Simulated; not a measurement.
**C2H2O2S: single-point calculation**

- system: C2H2O2S
- method: RKS wB97M-V/def2-TZVPPD

The geometry: rigid move from PBE0-D4/def2-TZVP.

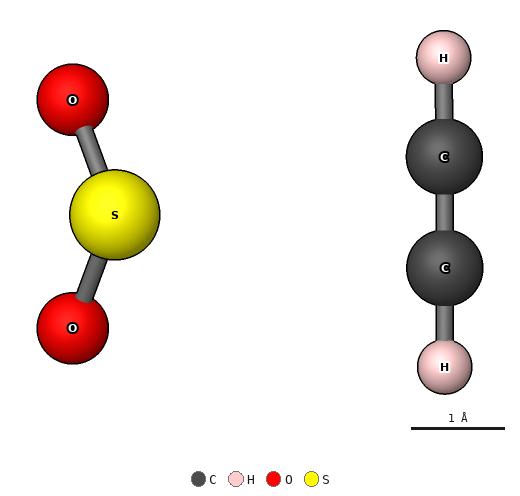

Fig. 1: The input geometry (ball-and-stick view, seen at a tilt). Bond lengths as drawn: C–C 1.20 Å, C–H 1.07 Å and O–S 1.43 Å.

### The input
```yaml
crystal:
  periodic: [false, false, false]
  atoms:
    - {symbol: C, position_ang: [0.286713, -0.425015, -1.446836]}
    - {symbol: C, position_ang: [-0.273751, 0.631208, -1.369071]}
    - {symbol: H, position_ang: [0.777930, -1.368142, -1.514017]}
    - {symbol: H, position_ang: [-0.779201, 1.566477, -1.298104]}
    - {symbol: O, position_ang: [-0.782458, 0.782121, 2.825796]}
    - {symbol: S, position_ang: [0.405952, 0.032863, 2.546430]}
    - {symbol: O, position_ang: [0.359672, -1.393283, 2.671795]}
basis:
  gaussian: {orbitals: "def2-TZVPPD.json"}
hamiltonian: {xc: {name: wB97M-V}}
```

Launch command:
```bash
dft run in.yaml --threads 4 --pin off --events-out ev --progress --plain --max-ram 9574MiB
```

### What the program printed
```
Functional definition: wB97M-V
  name "wB97M-V"
  cite "Mardirossian & Head-Gordon, J. Chem. Phys. 144, 214110 (2016) doi:10.1063/1.4952647"
  cite "Becke, J. Chem. Phys. 107, 8554 (1997) doi:10.1063/1.475007"
  cite "Vydrov & Van Voorhis, J. Chem. Phys. 133, 244103 (2010) doi:10.1063/1.3521275"
  # Of w^i u^j: cxij and so on, Table III.
  parameter omega = 0.3/bohr
  parameter cx = 0.15
  parameter cx01 = 1.007
  parameter cx10 = 0.259
  parameter css00 = 0.443
  parameter css04 = -1.437
  parameter css10 = -4.535
  parameter css20 = -3.390
  parameter css43 = 4.278
  parameter cos00 = 1.000
  parameter cos10 = 1.358
  parameter cos20 = 2.924
  parameter cos21 = -8.812
  parameter cos60 = -1.390
  parameter cos61 = 9.142
  parameter b = 6.0
  parameter c = 0.01
  gx(w, u) = 1 - cx + cx01*u + cx10*w
  gss(w, u) = css00 + css04*u^4 + css10*w + css20*w^2 + css43*w^4*u^3
  gos(w, u) = cos00 + cos10*w + (cos20 + cos21*u)*w^2 + (cos60 + cos61*u)*w^6
  exchange = spin_sum(e_x_unif_sr(omega)*gx(b97_w, b97_u_x)) + cx*exact_x_sr(omega) + exact_x_lr(omega)
  correlation = spin_sum(e_c_pw_mod_same_spin*gss(b97_w, b97_u_same))
      + integral(e_c_pw_mod_opposite_spin*gos(b97_w_opposite, b97_u_opposite)) + vv10(b, c)
1152 factors; their error is unknown
309 factors; integrals over basis functions are off by at most 3.2e-5 eV
mean field evaluation 1: about -17025.7237 eV, gradient 6.8e1 eV
mean field evaluation 2: about -17022.5684 eV, gradient 8.5e1 eV
mean field evaluation 4: about -17033.9353 eV, gradient 1.4e0 eV
mean field evaluation 8: about -17033.9595 eV, gradient 4.3e-1 eV
mean field evaluation 16: about -17033.9598 eV, gradient 3.1e-4 eV
mean field -17033.95975952 eV, -625.9864751296 hartree, gradient 6.4e-5 eV, S^2 0.000000; 0 other end points of the search recorded, 0 dependent functions left out
reference -17033.95983065 eV, -625.9864777439 hartree; 23, 23 occupied and 216, 216 virtual orbitals, 1152 factors
Total energy: -17033.95983065 eV, -625.9864777439 hartree
```

### Key numbers

| quantity | value |
| --- | --- |
| outcome | converged |
| total energy | −17033.9598 eV |
| SCF solution under orbital rotations | stable |
| hardware | 4 threads of Intel Xeon @ 3.00GHz, 31 GiB of memory available, shared host |
| wall time | 5 s (CPU time 18 s) |
| peak memory | 0.57 GiB |
